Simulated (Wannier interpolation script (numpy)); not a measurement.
# FeCo: anomalous Hall effect against filling

FeCo, cubic, space group Pm3̄m (No. 221), with a = 2.857 Å. The ferromagnetic state has a spin moment of 4.62 μB a primitive cell. The sum runs over 110 × 110 × 110 k-points of a Wannier model, built from a PBE run with spin–orbit coupling in the unnamed code on 5 × 5 × 5 points, with Fermi occupations at 300 K. Moments lie along a body diagonal of the cube. Positive values count along the magnetisation (the majority spins point the other way).

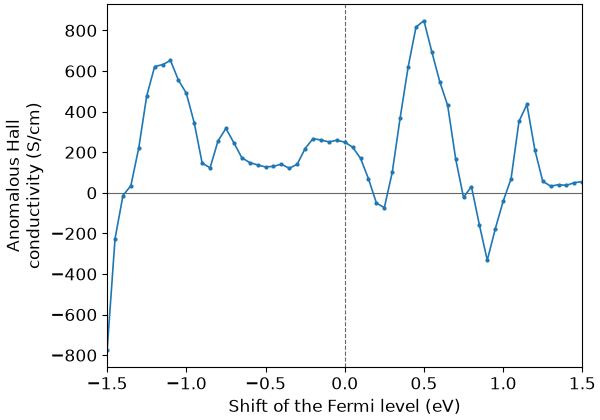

The anomalous Hall conductivity of the neutral crystal, at zero shift, is 250 S/cm. It is sensitive to the filling: within 0.1 eV to either side it ranges from 170 to 259 S/cm. The curve lies farthest from zero at +0.50 eV, with 848 S/cm. Quantum ESPRESSO, with its own potentials, gives 246 S/cm for the same cell. Small kinks in the curve can come from the finite mesh. Moving along the axis means filling or emptying the same bands, so it only hints at what an alloy would do. Only the intrinsic part is computed, which comes from the bands of the perfect crystal; scattering at impurities adds to it in experiment.

The value at the Fermi level (S/cm) on finer and finer k meshes:

| mesh | at 0 K | at 300 K |
| --- | --- | --- |
| 35 × 35 × 35 | 221 | 224 |
| 75 × 75 × 75 | 254 | 236 |
| 110 × 110 × 110 | 246 | 250 |

Run time: 4.4 min on 4 threads of Arm Neoverse V1, shared host (Wannier interpolation script, sums over meshes up to 110×110×110, PBE, spin-orbit, FeCo, 2 atoms, k-mesh 5×5×5, cutoff 1040 eV). The earlier runs whose files it reads are not counted.
